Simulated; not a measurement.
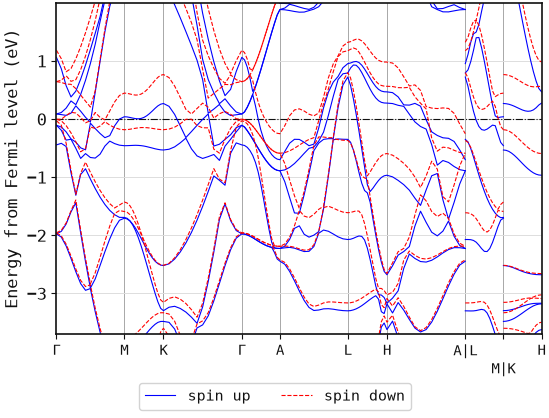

Band structure. Energies are counted from the Fermi level.

System: VOs, space group P-6m2 (No. 187), 2 atoms in the cell; a = 2.763 Å, c = 4.258 Å (hexagonal axes).

Level of theory: PBE, built-in PAW, collinear spin, ferromagnetic start, no spin-orbit coupling, 8×8×5 k mesh, 420 eV cutoff, Fermi-Dirac smearing of 0.05 eV.

### Metal, semiconductor or insulator?

A metal: bands cross the Fermi level along this path.

### Which levels at A lie nearest to the Fermi level?

At A the nearest levels lie 0.25 eV below and 1.89 eV above the Fermi level.

The run ends ferromagnetic, with 0.63 μB a cell. Spin-orbit coupling is left out, which matters for Os. The magnetic state is the one that this start led to; another may lie lower. The k mesh is thin for a metal, so its Fermi level is uncertain. The cell comes from a database of computed structures, and whether it is the stable form of this composition wasn't checked. Bands are joined in order of energy, so crossings between the computed points show as kinks or gaps.

The PBE band structure behind this (2 atoms in its input) took 9.5 s on 2 threads of Arm Neoverse V1, with a peak memory of 0.33 GiB. The command was `dft run input.yaml --threads 2 --pin off --max-ram 5632MiB --backend cpu --events-out ev --progress --plain --runs-dir out`. The host was shared with other jobs. The program was a development build.
